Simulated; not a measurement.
# Molecular dynamics of C₄H₄F₄ (part 1 of 2)

System: C₄H₄F₄, SMILES FC1CC(F)C1(F)F.
Method: RKS BLYP/6-31G*.

The geometry comes from this level: PBE0-D4/def2-TZVP. Figures and captions count atoms from 1; the log counts them from 0 in places.

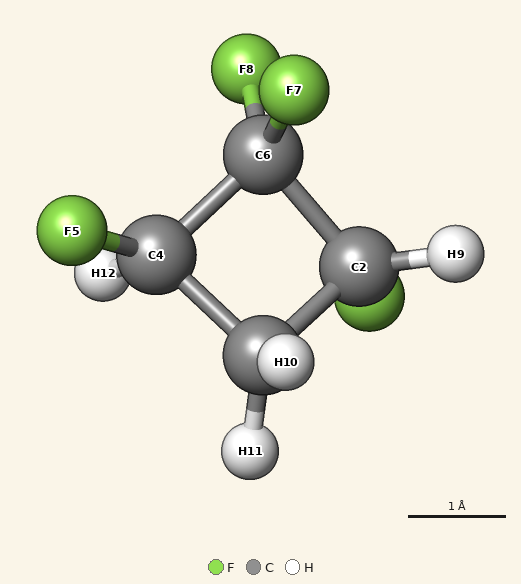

Fig. 1: The structure as given in the input (ball-and-stick view, seen at a tilt; atoms are numbered from 1 in the order of the input).

**Input**
```yaml
crystal:
  periodic: [false, false, false]
  atoms:
    - {symbol: F, position_ang: [1.394518, 0.132687, -1.535116]}
    - {symbol: C, position_ang: [1.080362, 0.048428, -0.205024]}
    - {symbol: C, position_ang: [0.102969, -1.102192, 0.084993]}
    - {symbol: C, position_ang: [-1.063377, -0.113082, -0.051796]}
    - {symbol: F, position_ang: [-2.085012, -0.214534, 0.837596]}
    - {symbol: C, position_ang: [-0.056133, 1.023961, 0.166168]}
    - {symbol: F, position_ang: [0.034622, 1.370814, 1.466501]}
    - {symbol: F, position_ang: [-0.191268, 2.136488, -0.562108]}
    - {symbol: H, position_ang: [1.990823, 0.125231, 0.389891]}
    - {symbol: H, position_ang: [0.199497, -1.448867, 1.114580]}
    - {symbol: H, position_ang: [0.136371, -1.942693, -0.604777]}
    - {symbol: H, position_ang: [-1.466374, -0.071340, -1.066909]}
basis:
  gaussian: {orbitals: "6-31G*"}
hamiltonian: {xc: {name: BLYP}}
md: {timestep: 0.5 fs, n_steps: 20, ensemble: nve, temperature: 1500, initial_velocities: maxwell_boltzmann, seed: 887}
```

Command:
```bash
dft run in.yaml --threads 4 --pin off --events-out ev --progress --plain --max-ram 11315MiB
```

**Log**
```
Functional definition: BLYP
  name "BLYP"
  cite "Becke, Phys. Rev. A 38, 3098 (1988) doi:10.1103/PhysRevA.38.3098"
  cite "Lee, Yang & Parr, Phys. Rev. B 37, 785 (1988) doi:10.1103/PhysRevB.37.785"
  parameter beta = 0.0042
  parameter a = 0.04918
  parameter b = 0.132
  parameter c = 0.2533
  parameter d = 0.349
  exchange = b88_x(beta = beta)
  correlation = lyp_c(a = a, b = b, c = c, d = d)
1340 factors; their error is unknown
mean field evaluation 1: about -15070.4063 eV, gradient 5.4e1 eV
mean field evaluation 2: about -15066.6976 eV, gradient 6.7e1 eV
mean field evaluation 4: about -15076.0794 eV, gradient 3.1e0 eV
mean field evaluation 8: about -15075.9532 eV, gradient 5.9e-1 eV
mean field evaluation 16: about -15075.9539 eV, gradient 7.2e-4 eV
mean field -15075.95391566 eV, -554.0310875519 hartree, gradient 1.5e-5 eV, S^2 0.000000; 0 other end points of the search recorded, 0 dependent functions left out
the calculation of the forces begins
reference -15075.95413748 eV, -554.0310957035 hartree; 32, 32 occupied and 96, 96 virtual orbitals, 1340 factors
md step     0: t =     0.00 fs  T =  1500.0 K  F+E_penalty+E_count = -15075.95391566 eV  E_kin = 1.938900 eV  conserved = -15074.01501567 eV  (31 SCF iters)
these checks for a lower state are left out or cut short: starts, cluster_reference, orbital_swaps, neighbouring_geometries, increment
1340 factors; their error is unknown
mean field -15075.88735549 eV, -554.0286415109 hartree, gradient 2.1e-5 eV, S^2 0.000000; 0 other end points of the search recorded, 0 dependent functions left out
[... from here on the field's lines of each further geometry are left out, up to the last ...]
md step     1: t =     0.50 fs  T =  1448.8 K  F+E_penalty+E_count = -15075.88735549 eV  E_kin = 1.872663 eV  conserved = -15074.01469278 eV  (31 SCF iters)
md step     2: t =     1.00 fs  T =  1328.3 K  F+E_penalty+E_count = -15075.72888679 eV  E_kin = 1.716968 eV  conserved = -15074.01191831 eV  (31 SCF iters)
md step     3: t =     1.50 fs  T =  1173.0 K  F+E_penalty+E_count = -15075.52386776 eV  E_kin = 1.516221 eV  conserved = -15074.00764703 eV  (31 SCF iters)
md step     4: t =     2.00 fs  T =  1031.2 K  F+E_penalty+E_count = -15075.33756592 eV  E_kin = 1.332986 eV  conserved = -15074.00458024 eV  (31 SCF iters)
md step     5: t =     2.50 fs  T =   937.1 K  F+E_penalty+E_count = -15075.21606701 eV  E_kin = 1.211261 eV  conserved = -15074.00480596 eV  (31 SCF iters)
md step     6: t =     3.00 fs  T =   889.4 K  F+E_penalty+E_count = -15075.15706860 eV  E_kin = 1.149634 eV  conserved = -15074.00743504 eV  (31 SCF iters)
md step     7: t =     3.50 fs  T =   860.1 K  F+E_penalty+E_count = -15075.12161594 eV  E_kin = 1.111720 eV  conserved = -15074.00989626 eV  (32 SCF iters)
md step     8: t =     4.00 fs  T =   819.8 K  F+E_penalty+E_count = -15075.07033168 eV  E_kin = 1.059631 eV  conserved = -15074.01070071 eV  (32 SCF iters)
md step     9: t =     4.50 fs  T =   755.5 K  F+E_penalty+E_count = -15074.98664362 eV  E_kin = 0.976608 eV  conserved = -15074.01003556 eV  (32 SCF iters)
md step    10: t =     5.00 fs  T =   671.2 K  F+E_penalty+E_count = -15074.87635896 eV  E_kin = 0.867628 eV  conserved = -15074.00873089 eV  (32 SCF iters)
md step    11: t =     5.50 fs  T =   579.5 K  F+E_penalty+E_count = -15074.75647569 eV  E_kin = 0.749038 eV  conserved = -15074.00743769 eV  (32 SCF iters)
md step    12: t =     6.00 fs  T =   494.3 K  F+E_penalty+E_count = -15074.64540230 eV  E_kin = 0.638968 eV  conserved = -15074.00643434 eV  (32 SCF iters)
md step    13: t =     6.50 fs  T =   427.5 K  F+E_penalty+E_count = -15074.55826911 eV  E_kin = 0.552536 eV  conserved = -15074.00573340 eV  (32 SCF iters)
md step    14: t =     7.00 fs  T =   387.6 K  F+E_penalty+E_count = -15074.50622601 eV  E_kin = 0.500991 eV  conserved = -15074.00523502 eV  (32 SCF iters)
md step    15: t =     7.50 fs  T =   381.2 K  F+E_penalty+E_count = -15074.49753535 eV  E_kin = 0.492678 eV  conserved = -15074.00485724 eV  (32 SCF iters)
md step    16: t =     8.00 fs  T =   413.0 K  F+E_penalty+E_count = -15074.53847155 eV  E_kin = 0.533840 eV  conserved = -15074.00463109 eV  (32 SCF iters)
md step    17: t =     8.50 fs  T =   485.7 K  F+E_penalty+E_count = -15074.63260222 eV  E_kin = 0.627871 eV  conserved = -15074.00473128 eV  (32 SCF iters)
md step    18: t =     9.00 fs  T =   597.8 K  F+E_penalty+E_count = -15074.77806682 eV  E_kin = 0.772662 eV  conserved = -15074.00540433 eV  (32 SCF iters)
md step    19: t =     9.50 fs  T =   740.5 K  F+E_penalty+E_count = -15074.96400221 eV  E_kin = 0.957196 eV  conserved = -15074.00680593 eV  (51 SCF iters)
the calculation of the forces begins
reference -15075.16871564 eV, -554.0022319833 hartree; 32, 32 occupied and 96, 96 virtual orbitals, 1340 factors
1340 factors; their error is unknown
mean field evaluation 192: about -15075.1685 eV, gradient 4.7e-4 eV
mean field -15075.16849329 eV, -554.0022238120 hartree, gradient 2.0e-5 eV, S^2 0.000000; 1 other end points of the search recorded, 0 dependent functions left out
the calculation of the forces begins
reference -15075.16871564 eV, -554.0022319833 hartree; 32, 32 occupied and 96, 96 virtual orbitals, 1340 factors
md step    20: t =    10.00 fs  T =   897.1 K  F+E_penalty+E_count = -15075.16849329 eV  E_kin = 1.159638 eV  conserved = -15074.00885491 eV  (51 SCF iters)
```

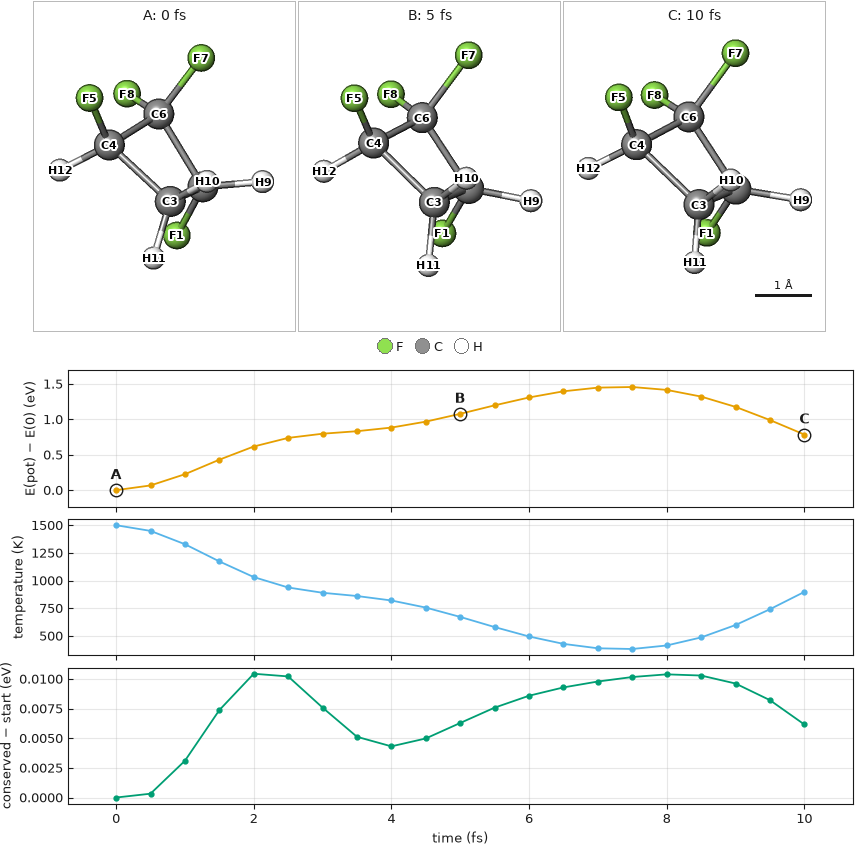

Fig. 2: Frames of the molecular dynamics (ball-and-stick, seen at a tilt) above the curves, on which the letters mark them. The trajectory kept here has 21 frames over 10 fs. The temperature starts at 1500 K, ranges from 381 to 1500 K and averages 552 K over the second half. The potential energy ends 0.785 eV above its first value. The conserved quantity stays within 0.01 eV. After an unweighted best fit of the last frame on the first, the root-mean-square displacement is 0.14 Å, and H9 has moved furthest (0.31 Å).

```
Total energy: -15075.16871564 eV, -554.0022319833 hartree
Atom 0 at     1.381980     0.173593    -1.511208 Å, force     0.301447     0.039354    -2.021706 eV/Å
Atom 1 at     1.132668     0.004427    -0.193189 Å, force     0.741852    -0.798492     2.119756 eV/Å
Atom 2 at     0.102522    -1.136721     0.028708 Å, force    -0.128619     0.582343     1.741685 eV/Å
Atom 3 at    -1.107565    -0.102951    -0.083587 Å, force     1.579714    -1.460078    -0.343144 eV/Å
Atom 4 at    -2.095480    -0.194490     0.820800 Å, force    -1.106274    -0.271579     0.930159 eV/Å
Atom 5 at    -0.064587     0.940065     0.169407 Å, force     1.800796     4.125498     1.982508 eV/Å
Atom 6 at     0.088662     1.464253     1.529286 Å, force    -0.646959    -1.441435    -1.461138 eV/Å
Atom 7 at    -0.237635     2.090912    -0.578193 Å, force     0.236855    -0.408345    -0.193239 eV/Å
Atom 8 at     2.190820    -0.177481     0.314640 Å, force    -2.099054     1.065793    -0.239094 eV/Å
Atom 9 at     0.064076    -1.475103     1.098233 Å, force     0.397030     0.006956    -0.608292 eV/Å
Atom 10 at     0.392655    -1.899790    -0.638505 Å, force    -0.639482    -1.632597    -1.109321 eV/Å
Atom 11 at    -1.488912    -0.021451    -1.085926 Å, force    -0.437304     0.192582    -0.798173 eV/Å
Dipole moment:     0.113172    -0.470985    -0.100786 e Å
```

**Trajectory as extended XYZ (Å, eV, eV/Å), 17 of the 21 frames kept, from step=0 to step=20**
```
12
Properties=species:S:1:pos:R:3:forces:R:3 step=0 time_fs=0.0 energy=-15075.95392 temperature=1500.0
F     1.3945    0.1327   -1.5351    0.2580   0.0931  -1.1271
C     1.0804    0.0484   -0.2050    0.3232  -0.0299   0.5086
C     0.1030   -1.1022    0.0850    0.0962  -0.5085   0.0510
C    -1.0634   -0.1131   -0.0518   -0.0569  -0.0162  -0.4376
F    -2.0850   -0.2145    0.8376   -0.8757  -0.0654   0.7698
C    -0.0561    1.0240    0.1662    0.0703  -0.3925  -0.2836
F     0.0346    1.3708    1.4665    0.0364   0.2598   1.3729
F    -0.1913    2.1365   -0.5621   -0.1261   1.1060  -0.8357
H     1.9908    0.1252    0.3899    0.3370   0.0136   0.2486
H     0.1995   -1.4489    1.1146   -0.0099  -0.1326   0.3213
H     0.1364   -1.9427   -0.6048    0.0337  -0.3188  -0.2152
H    -1.4664   -0.0713   -1.0669   -0.0865  -0.0087  -0.3732
12
Properties=species:S:1:pos:R:3:forces:R:3 step=1 time_fs=0.5 energy=-15075.88736 temperature=1448.8
F     1.3935    0.1345   -1.5300    0.2811   0.1035  -1.5540
C     1.0858    0.0480   -0.2071   -1.0588  -0.2578   0.0746
C     0.1019   -1.1016    0.0840    0.1624  -0.6817  -0.7779
C    -1.0657   -0.1093   -0.0487   -0.0707  -0.3291  -1.0028
F    -2.0837   -0.2134    0.8350   -1.0148  -0.0635   0.9190
C    -0.0603    1.0126    0.1636    0.4081   0.3545   0.0608
F     0.0377    1.3764    1.4700   -0.0245   0.0679   1.0506
F    -0.1934    2.1342   -0.5623   -0.1395   0.8907  -0.7735
H     1.9767    0.0948    0.3488    1.4854   0.2010   1.1453
H     0.1837   -1.4413    1.0996    0.1016  -0.3460   0.8671
H     0.1689   -1.9482   -0.6192   -0.1370   0.0264   0.0998
H    -1.4689   -0.0739   -1.0738    0.0066   0.0341  -0.1090
12
Properties=species:S:1:pos:R:3:forces:R:3 step=2 time_fs=1.0 energy=-15075.72889 temperature=1328.3
F     1.3926    0.1363   -1.5251    0.2951   0.1184  -1.9912
C     1.0910    0.0476   -0.2092   -2.5326  -0.4241  -0.3672
C     0.1009   -1.1011    0.0829    0.2543  -0.8436  -1.5553
C    -1.0681   -0.1055   -0.0458   -0.0940  -0.6493  -1.5506
F    -2.0825   -0.2123    0.8325   -1.1506  -0.0622   1.0641
C    -0.0643    1.0013    0.1610    0.7644   1.1092   0.3961
F     0.0408    1.3821    1.4735   -0.0883  -0.1207   0.7445
F    -0.1956    2.1321   -0.5626   -0.1516   0.6779  -0.7120
H     1.9662    0.0648    0.3105    2.7323   0.3218   2.0547
H     0.1681   -1.4346    1.0867    0.1992  -0.5465   1.3751
H     0.2011   -1.9536   -0.6334   -0.3211   0.3408   0.3979
H    -1.4713   -0.0764   -1.0809    0.0929   0.0783   0.1439
12
Properties=species:S:1:pos:R:3:forces:R:3 step=4 time_fs=2.0 energy=-15075.33757 temperature=1031.2
F     1.3908    0.1399   -1.5162    0.2947   0.1642  -2.8549
C     1.0997    0.0464   -0.2136   -4.4803  -0.5609  -0.5763
C     0.0991   -1.1007    0.0795    0.4873  -1.1538  -2.5734
C    -1.0729   -0.0984   -0.0411   -0.1473  -1.2872  -2.4983
F    -2.0805   -0.2101    0.8280   -1.4056  -0.0636   1.3322
C    -0.0719    0.9795    0.1561    1.4814   2.5914   1.0171
F     0.0470    1.3933    1.4810   -0.2161  -0.4778   0.1928
F    -0.2000    2.1280   -0.5635   -0.1705   0.2786  -0.5970
H     1.9672    0.0072    0.2505    4.2945   0.3520   3.1796
H     0.1386   -1.4255    1.0717    0.3379  -0.8009   1.9699
H     0.2628   -1.9614   -0.6583   -0.6954   0.7915   0.8624
H    -1.4754   -0.0808   -1.0937    0.2193   0.1665   0.5460
12
Properties=species:S:1:pos:R:3:forces:R:3 step=5 time_fs=2.5 energy=-15075.21607 temperature=937.1
F     1.3900    0.1418   -1.5122    0.2849   0.1942  -3.2523
C     1.1027    0.0457   -0.2160   -4.3743  -0.6224  -0.1101
C     0.0983   -1.1008    0.0771    0.6064  -1.3240  -2.6815
C    -1.0753   -0.0953   -0.0395   -0.1675  -1.5904  -2.8649
F    -2.0798   -0.2090    0.8260   -1.5211  -0.0669   1.4503
C    -0.0753    0.9694    0.1539    1.8138   3.2922   1.2922
F     0.0500    1.3988    1.4847   -0.2761  -0.6424  -0.0499
F    -0.2022    2.1260   -0.5640   -0.1767   0.1001  -0.5455
H     1.9826   -0.0203    0.2314    4.0455   0.3544   3.1365
H     0.1250   -1.4237    1.0710    0.3821  -0.8153   1.9410
H     0.2914   -1.9627   -0.6679   -0.8690   0.9125   1.0099
H    -1.4767   -0.0824   -1.0983    0.2520   0.2078   0.6742
```
